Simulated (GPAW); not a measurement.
# CaSe: what the settings do to the optical spectrum

How far do the settings move the optical read-outs of CaSe? The cell comes from an older database entry, whose edges can differ from later determinations, mostly by under a per cent.

Program: GPAW 26.7.0. Level of theory: DFT, PBE, plane-wave PAW (GPAW data sets), scalar-relativistic, RPA, optical limit. Results are calculated unless marked as measured.

The database entry behind the starting cell differs from later determinations by our own check (0.1 to 0.3 % short, probably kX units), so it need not match the best structure at ambient conditions.

## (1) The starting structure

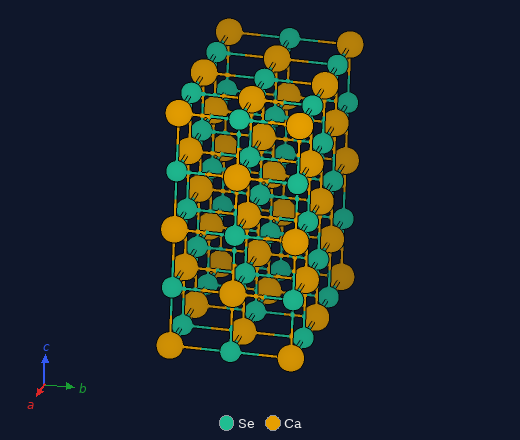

The starting structure, seen slightly off an axis (selenium teal, calcium orange). 2×1×2 cells are drawn. This picture shows the conventional cell, with its axes. Some periodic images of atoms are drawn too.

## (2) Ground state

The self-consistent density comes first; it also tells whether there is a gap, which decides the occupations and the need for a Drude term.

This step: DFT, PBE, plane-wave PAW (GPAW data sets), scalar-relativistic, ground state (GPAW 26.7.0).

File gs.py:

```python
from ase import Atoms
from ase.dft.bandgap import bandgap
from gpaw import GPAW, PW, FermiDirac

atoms = Atoms(['Se', 'Ca'],
              cell=[[0.000000000000, 2.956000000000, 2.956000000000],
                    [2.956000000000, 0.000000000000, 2.956000000000],
                    [2.956000000000, 2.956000000000, 0.000000000000]],
              scaled_positions=[[0.500000000000, 0.500000000000, 0.500000000000],
                                [0.000000000000, 0.000000000000, 0.000000000000]],
              pbc=[True, True, True])
atoms.calc = GPAW(mode=PW(500), xc='PBE', kpts={'size': (7, 7, 7), 'gamma': True},
                  occupations=FermiDirac(0.05), maxiter=150, txt='gs.txt')
print('energy (eV)', atoms.get_potential_energy())
print('Fermi level (eV)', atoms.calc.get_fermi_level())
print('valence electrons', atoms.calc.get_number_of_electrons())
print('gap (eV)', bandgap(atoms.calc, output=None)[0])
print('direct gap (eV)', bandgap(atoms.calc, direct=True, output=None)[0])
atoms.calc.write('gs.gpw')
```

The run is started by

```sh
$ OMP_NUM_THREADS=1 python gs.py
```

Numbers of over 12 decimals in the logs are rounded to 6 here.

The log of the run:

```text
__  _  _
 | _ |_)|_||  |
 |__||  | ||/\| - 26.7.0

Versions:
  Python: 3.12.14
  ASE:    3.29.0
  Numpy:  2.5.5
  Scipy:  1.18.1
  Libxc:  7.0.0

Input parameters:
  mode=PW(ecut=500.0),
  kpts=MonkhorstPack(size=(7, 7, 7), gamma=True),
  maxiter=150,
  occupations=Occupations(name='fermi-dirac', width=0.05, fixmagmom=False),
  xc=XC(name='PBE')

Diagonalizing LCAO Hamiltonian
Converting LCAO to pw mode

[...]
|          7 |         4.500 |     2.000 |
|          8 |         7.863 |     0.000 |

Gap: 2.548 eV
Transition (v -> c):
  (s=0, k=0, n=7, [0.00, 0.00, 0.00]) -> (s=0, k=15, n=8, [0.43, 0.43, -0.14])
Direct/indirect transitions are different
Direct gap: 3.363 eV
Transition at: (s=0, k=0, n=7, [0.00, 0.00, 0.00])

--- standard output ---
energy (eV) -9.561859
Fermi level (eV) 5.836919
valence electrons 16.0
gap (eV) 2.548442
direct gap (eV) 3.363335
[key lines of the parts left out:]
Converged in 9 steps
Free energy:      -9.561859
dipole moment: (-19.514988, -19.514988, -19.514988)  # |e|*Ang
```

Wall time 7.1 s (1 thread of Arm Neoverse V1, shared host); peak memory 0.14 GiB.

Read-outs, printed or worked out from the files:

| Quantity | Value |
| --- | --- |
| energy | -9.562 eV |
| Fermi energy | 5.837 eV |
| gap on the k-mesh | 2.548 eV |
| direct gap on the mesh | 3.363 eV |
| electrons | 16 |

There is a gap, 2.55 eV on this mesh (points off the mesh can give less), so no carriers' term is needed.

## (3) Bands for the response

The response needs many more empty bands than the density does.

This step: DFT, PBE, plane-wave PAW (GPAW data sets), scalar-relativistic, bands at fixed density (GPAW 26.7.0).

File nscf.py:

```python
from ase.dft.bandgap import bandgap
from gpaw import GPAW, FermiDirac

calc = GPAW('gs.gpw').fixed_density(kpts={'size': (10, 10, 10), 'gamma': True}, nbands=53, convergence={'bands': 47},
                                    occupations=FermiDirac(0.001), txt='nscf.txt')
print('gap (eV)', bandgap(calc, output=None)[0])
print('direct gap (eV)', bandgap(calc, direct=True, output=None)[0])
print('top band over the Fermi level (eV)', min(calc.get_eigenvalues(kpt=k)[46] for k in range(len(calc.get_ibz_k_points()))) - calc.get_fermi_level())
calc.write('full.gpw', mode='all')
```

The run is started by

```sh
$ OMP_NUM_THREADS=1 python nscf.py
```

The log of the run:

```text
Diagonalizing LCAO Hamiltonian
Converting LCAO to pw mode
convergence criteria:
- Maximum integral of absolute [eigenst]ate change: 4e-08 eV^2 / valence electron
maximum number of iterations: 150

SCF iterations
|iter     |      energy | eigst |  dens |
|iter:   1||             | +3.93 |       |
|iter:   2||             | +2.57 |       |
|iter:   3||             | +1.44 |       |
[...]
|iter:  11||             | -6.38 |       |
|iter:  12||             | -7.04 |       |
|iter:  13||             | -7.56c|       |
SCF steps: 13
  __  _  _
 | _ |_)|_||  |
 |__||  | ||/\| - 26.7.0

Versions:
  Python: 3.12.14
  ASE:    3.29.0
  Numpy:  2.5.5
  Scipy:  1.18.1
  Libxc:  7.0.0

Input parameters:
  mode=PW(ecut=500.0),
  convergence={'bands': 47},
  gpts=array([24, 24, 24]),
  kpts=MonkhorstPack(size=(10, 10, 10), gamma=True),
  maxiter=150,
  nbands=53,
  occupations=Occupations(name='fermi-dirac', width=0.001, fixmagmom=False),
  parallel={},
  xc=XC(name='PBE')

--- standard output ---
gap (eV) 2.044872
direct gap (eV) 2.981639
top band over the Fermi level (eV) 37.272202
```

The job ended after 89 s (1 thread; peak memory 0.21 GiB).

This step gave:

| Item | Value |
| --- | --- |
| gap on the k-mesh | 2.045 eV |
| direct gap on the mesh | 2.982 eV |

## (4) Dielectric function, RPA

Local fields let the induced charge screen the field inside the cell, which as a rule lowers ε, most along directions where the density is uneven.

This step: DFT, PBE, plane-wave PAW (GPAW data sets), scalar-relativistic, RPA, optical limit (GPAW 26.7.0).

File df.py:

```python
from gpaw.response.df import DielectricFunction

df = DielectricFunction('full.gpw', frequencies={'type': 'nonlinear', 'domega0': 0.03, 'omega2': 8},
                        ecut=50,
                        eta=0.15,
                        nbands=47,
                        txt='df.txt')
for direction in ['x']:
    df.get_dielectric_function(xc='RPA', direction=direction, filename=f'df_{direction}.csv')
```

The run is started by

```sh
$ OMP_NUM_THREADS=1 python df.py
```

The log of the run:

```text
Using integrator: PointIntegrator
NonLinearFrequencyDescriptor(from 0.000 to 81.948 eV, 522 points)
Nonperiodic BCs:  [False False False]
Using integrator: PointIntegrator
NonLinearFrequencyDescriptor(from 0.000 to 81.948 eV, 522 points)
Nonperiodic BCs:  [False False False]

Calculating chi0 body with:
    Ground state adapter containing:
    Number of spins: 1
    Number of kpoints: 1000
    Number of irreducible kpoints: 47
    Number of completely occupied states: 8
    Number of partially occupied states: 8

    Linear response parametrization:
    q_c: [0.0, 0.0, 0.0]
[...]
Calculating chi0 optical extensions with:
    Ground state adapter containing:
    Number of spins: 1
    Number of kpoints: 1000
    Number of irreducible kpoints: 47
    Number of completely occupied states: 8
    Number of partially occupied states: 8

    Linear response parametrization:
    Number of frequency points: 522
    Planewave cutoff: 50.0
    Number of bands: 47
    Number of planewaves: 51
    Broadening (eta): 0.15
Integrating chi0 head and wings.

Symmetries of q_c:
    Direct symmetries (Uq -> q): 48
    Indirect symmetries (TUq -> q): 0
In total 48 allowed symmetries.

47 groups of equivalent kpoints. 95.3% reduction.

Integral kind: spectral function wings
```

Elapsed: 13 s, on 1 thread; peak memory 0.26 GiB.

This step gave:

| Property | Result |
| --- | --- |
| electronic dielectric constant ε∞, mean over x, y and z (by symmetry where fewer were run) | 5.159 |
| main peak of Im epsilon, first axis | 5.520 eV |

Values under the direct gap are tails of Lorentzian lines. Table of Im ε, E ∥ x by photon energy; read off at these points:

```csv
photon energy (eV),"Im ε, E ∥ x"
0.0,0
1.0,0.0492
2.0,0.149
3.0,1.29
4.0,5.16
4.6,6.30
5.0,5.65
5.5,6.38
6.0,5.70
6.3,6.21
7.0,5.80
8.0,3.55
9.0,2.06
10.0,1.71
11.0,1.64
11.6,2.33
12.0,1.50
13.0,0.880
```

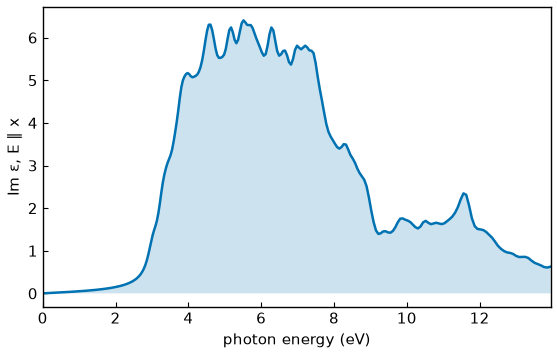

Im ε, E ∥ x against photon energy.

The most distinct maxima of the Im ε, E ∥ x lie at 4.61, 5.51 and 11.56 eV, the highest at 5.51 eV. 

## (5) Scissors of 0.4 eV

The gap is opened by hand; the transitions move up and the static response falls.

Edit df.py of step 4 so:

```diff
@@ -6,2 +6,3 @@
                         nbands=47,
+                        eshift=0.4,
                         txt='df.txt')
```

The run is started by

```sh
$ OMP_NUM_THREADS=1 python df.py
```

The log of the run:

```text
Using integrator: PointIntegrator
NonLinearFrequencyDescriptor(from 0.000 to 81.948 eV, 522 points)
Nonperiodic BCs:  [False False False]
Using integrator: PointIntegrator
NonLinearFrequencyDescriptor(from 0.000 to 81.948 eV, 522 points)
Nonperiodic BCs:  [False False False]

Calculating chi0 body with:
    Ground state adapter containing:
    Number of spins: 1
    Number of kpoints: 1000
    Number of irreducible kpoints: 47
    Number of completely occupied states: 8
    Number of partially occupied states: 8

    Linear response parametrization:
    q_c: [0.0, 0.0, 0.0]
[...]
Calculating chi0 optical extensions with:
    Ground state adapter containing:
    Number of spins: 1
    Number of kpoints: 1000
    Number of irreducible kpoints: 47
    Number of completely occupied states: 8
    Number of partially occupied states: 8

    Linear response parametrization:
    Number of frequency points: 522
    Planewave cutoff: 50.0
    Number of bands: 47
    Number of planewaves: 51
    Broadening (eta): 0.15
Integrating chi0 head and wings.

Symmetries of q_c:
    Direct symmetries (Uq -> q): 48
    Indirect symmetries (TUq -> q): 0
In total 48 allowed symmetries.

47 groups of equivalent kpoints. 95.3% reduction.

Integral kind: spectral function wings
```

Run time: 13 s. Hardware: 1 thread; peak memory 0.26 GiB.

Read-outs, printed or worked out from the files:

```
electronic dielectric constant ε∞, mean over x, y and z (by symmetry where fewer were run) : 4.904
main peak of Im epsilon, first axis                                                        : 5.920 eV
```

The runs together. The Im ε by photon energy; read off at these points:

```csv
photon energy (eV),base run,scissors of 0.4 eV
0.00,0,0
0.50,0.0227,0.0176
1.00,0.0492,0.0376
1.50,0.0860,0.0634
2.00,0.149,0.102
2.50,0.301,0.173
3.00,1.29,0.371
3.50,3.22,1.60
4.00,5.16,3.60
4.50,6.09,5.10
4.61,6.30,5.12
5.00,5.65,6.31
5.50,6.38,6.10
5.92,5.87,6.42
6.00,5.70,6.34
6.28,6.23,5.97
6.50,5.58,5.61
7.00,5.80,5.69
7.50,5.38,5.75
8.00,3.55,4.86
8.50,3.18,3.44
9.00,2.06,3.03
9.50,1.43,1.65
10.00,1.71,1.46
10.50,1.69,1.68
11.00,1.64,1.66
11.50,2.24,1.70
12.00,1.50,2.34
12.50,1.12,1.50
13.00,0.880,1.04
13.50,0.723,0.856
```

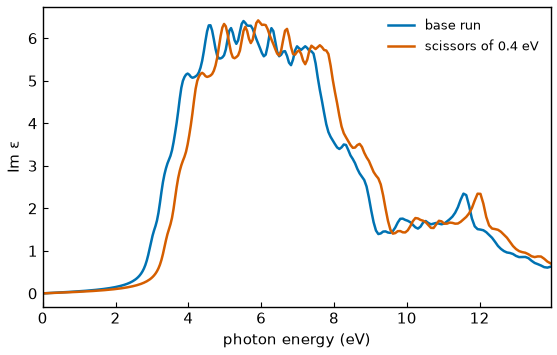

Im ε, plotted against photon energy.

ε∞ goes from 5.16 to 4.90 and the main peak goes from 5.52 to 5.92 eV, at about the same cost with the bands' step included (this step alone took 13 s, against 13 s).

The most distinct maxima of the Im ε (base run) lie at 4.61, 5.51 and 11.56 eV, the highest at 5.51 eV. 

## (6) Scissors of 0.8 eV

Edit df.py of step 5 so:

```diff
@@ -6,3 +6,3 @@
                         nbands=47,
-                        eshift=0.4,
+                        eshift=0.8,
                         txt='df.txt')
```

The run is started by

```sh
$ OMP_NUM_THREADS=1 python df.py
```

The log of the run:

```text
Using integrator: PointIntegrator
NonLinearFrequencyDescriptor(from 0.000 to 81.948 eV, 522 points)
Nonperiodic BCs:  [False False False]
Using integrator: PointIntegrator
NonLinearFrequencyDescriptor(from 0.000 to 81.948 eV, 522 points)
Nonperiodic BCs:  [False False False]

Calculating chi0 body with:
    Ground state adapter containing:
    Number of spins: 1
    Number of kpoints: 1000
    Number of irreducible kpoints: 47
    Number of completely occupied states: 8
    Number of partially occupied states: 8

    Linear response parametrization:
    q_c: [0.0, 0.0, 0.0]
[...]
Calculating chi0 optical extensions with:
    Ground state adapter containing:
    Number of spins: 1
    Number of kpoints: 1000
    Number of irreducible kpoints: 47
    Number of completely occupied states: 8
    Number of partially occupied states: 8

    Linear response parametrization:
    Number of frequency points: 522
    Planewave cutoff: 50.0
    Number of bands: 47
    Number of planewaves: 51
    Broadening (eta): 0.15
Integrating chi0 head and wings.

Symmetries of q_c:
    Direct symmetries (Uq -> q): 48
    Indirect symmetries (TUq -> q): 0
In total 48 allowed symmetries.

47 groups of equivalent kpoints. 95.3% reduction.

Integral kind: spectral function wings
```

Elapsed: 13 s, on 1 thread; peak memory 0.26 GiB.

Numbers from this step:

* electronic dielectric constant ε∞, mean over x, y and z (by symmetry where fewer were run): 4.681
* main peak of Im epsilon, first axis: 6.315 eV

The runs together. The Im ε by photon energy; read off at these points:

```csv
photon energy (eV),base run,scissors of 0.8 eV
0.0,0,0
1.0,0.0492,0.0295
2.0,0.149,0.0752
3.0,1.29,0.200
4.0,5.16,2.03
4.6,6.30,4.82
5.0,5.65,5.14
5.5,6.38,6.01
6.0,5.70,6.21
6.3,6.21,6.42
7.0,5.80,5.95
8.0,3.55,5.85
9.0,2.06,3.46
10.0,1.71,1.44
11.0,1.64,1.60
11.6,2.33,1.67
12.0,1.50,1.78
13.0,0.880,1.45
```

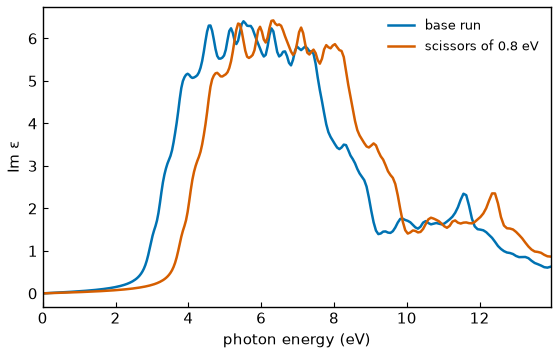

Im ε, plotted against photon energy.

ε∞ goes from 5.16 to 4.68 and the main peak goes from 5.52 to 6.31 eV, at about the same cost with the bands' step included (this step alone took 13 s, against 13 s).

## (7) Scissors of 1.2 eV

A scissors shift moves all empty bands up rigidly, as a cheap stand-in for the quasiparticle correction.

Edit df.py of step 6 so:

```diff
@@ -6,3 +6,3 @@
                         nbands=47,
-                        eshift=0.8,
+                        eshift=1.2,
                         txt='df.txt')
```

The run is started by

```sh
$ OMP_NUM_THREADS=1 python df.py
```

The log of the run:

```text
Using integrator: PointIntegrator
NonLinearFrequencyDescriptor(from 0.000 to 81.948 eV, 522 points)
Nonperiodic BCs:  [False False False]
Using integrator: PointIntegrator
NonLinearFrequencyDescriptor(from 0.000 to 81.948 eV, 522 points)
Nonperiodic BCs:  [False False False]

Calculating chi0 body with:
    Ground state adapter containing:
    Number of spins: 1
    Number of kpoints: 1000
    Number of irreducible kpoints: 47
    Number of completely occupied states: 8
    Number of partially occupied states: 8

    Linear response parametrization:
    q_c: [0.0, 0.0, 0.0]
[...]
Calculating chi0 optical extensions with:
    Ground state adapter containing:
    Number of spins: 1
    Number of kpoints: 1000
    Number of irreducible kpoints: 47
    Number of completely occupied states: 8
    Number of partially occupied states: 8

    Linear response parametrization:
    Number of frequency points: 522
    Planewave cutoff: 50.0
    Number of bands: 47
    Number of planewaves: 51
    Broadening (eta): 0.15
Integrating chi0 head and wings.

Symmetries of q_c:
    Direct symmetries (Uq -> q): 48
    Indirect symmetries (TUq -> q): 0
In total 48 allowed symmetries.

47 groups of equivalent kpoints. 95.3% reduction.

Integral kind: spectral function wings
```

It took 14 s on 1 thread; peak memory 0.26 GiB.

Read-outs, printed or worked out from the files:

| Quantity | Value |
| --- | --- |
| electronic dielectric constant ε∞, mean over x, y and z (by symmetry where fewer were run) | 4.486 |
| main peak of Im epsilon, first axis | 6.721 eV |

The runs together. Table of Im ε by photon energy; read off at these points:

```csv
photon energy (eV),base run,scissors of 1.2 eV
0.00,0,0
0.50,0.0227,0.0114
1.00,0.0492,0.0238
1.50,0.0860,0.0386
2.00,0.149,0.0579
2.50,0.301,0.0859
3.00,1.29,0.133
3.50,3.22,0.231
4.00,5.16,0.641
4.50,6.09,2.62
4.61,6.30,3.03
5.00,5.65,4.81
5.50,6.38,5.27
6.00,5.70,5.63
6.28,6.23,6.03
6.50,5.58,5.94
6.71,5.59,6.45
7.00,5.80,6.19
7.50,5.38,6.26
8.00,3.55,5.45
8.50,3.18,5.78
9.00,2.06,4.00
9.50,1.43,3.53
10.00,1.71,2.74
10.50,1.69,1.45
11.00,1.64,1.75
11.50,2.24,1.56
12.00,1.50,1.68
12.50,1.12,1.89
13.00,0.880,1.76
13.50,0.723,1.37
```

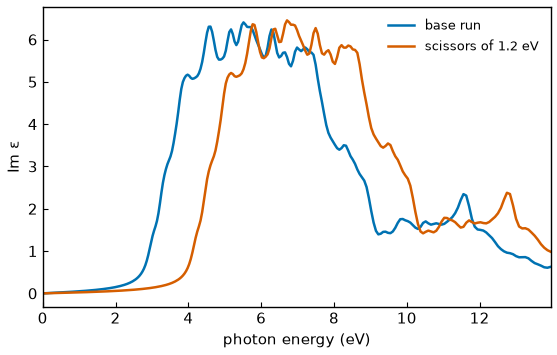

Im ε, plotted against photon energy.

ε∞ goes from 5.16 to 4.49 and the main peak goes from 5.52 to 6.72 eV, at about the same cost with the bands' step included (this step alone took 14 s, against 13 s).

The most distinct maxima of the Im ε (base run) lie at 4.61, 5.51 and 11.56 eV, the highest at 5.51 eV. 

## (8) Scissors of 1.6 eV

Edit df.py of step 7 so:

```diff
@@ -6,3 +6,3 @@
                         nbands=47,
-                        eshift=1.2,
+                        eshift=1.6,
                         txt='df.txt')
```

The run is started by

```sh
$ OMP_NUM_THREADS=1 python df.py
```

The log of the run:

```text
Using integrator: PointIntegrator
NonLinearFrequencyDescriptor(from 0.000 to 81.948 eV, 522 points)
Nonperiodic BCs:  [False False False]
Using integrator: PointIntegrator
NonLinearFrequencyDescriptor(from 0.000 to 81.948 eV, 522 points)
Nonperiodic BCs:  [False False False]

Calculating chi0 body with:
    Ground state adapter containing:
    Number of spins: 1
    Number of kpoints: 1000
    Number of irreducible kpoints: 47
    Number of completely occupied states: 8
    Number of partially occupied states: 8

    Linear response parametrization:
    q_c: [0.0, 0.0, 0.0]
[...]
Calculating chi0 optical extensions with:
    Ground state adapter containing:
    Number of spins: 1
    Number of kpoints: 1000
    Number of irreducible kpoints: 47
    Number of completely occupied states: 8
    Number of partially occupied states: 8

    Linear response parametrization:
    Number of frequency points: 522
    Planewave cutoff: 50.0
    Number of bands: 47
    Number of planewaves: 51
    Broadening (eta): 0.15
Integrating chi0 head and wings.

Symmetries of q_c:
    Direct symmetries (Uq -> q): 48
    Indirect symmetries (TUq -> q): 0
In total 48 allowed symmetries.

47 groups of equivalent kpoints. 95.3% reduction.

Integral kind: spectral function wings
```

Elapsed: 13 s, on 1 thread; peak memory 0.26 GiB.

Read-outs, printed or worked out from the files:

| Property | Result |
| --- | --- |
| electronic dielectric constant ε∞, mean over x, y and z (by symmetry where fewer were run) | 4.313 |
| main peak of Im epsilon, first axis | 7.116 eV |

[end of part 1 of 2]

[Machine, clock and banner lines and Python warnings are left out of the logs.]

[Logs are printed without paths, hosts, clocks, repeated set-up lines and the standing remarks that a program may print on its own settings, such as how far it seeks lower states.]

[Hosts, paths, dates, database ids (printed as entryN), source tags and the programs' standing remarks are cut or masked in the printed files.]
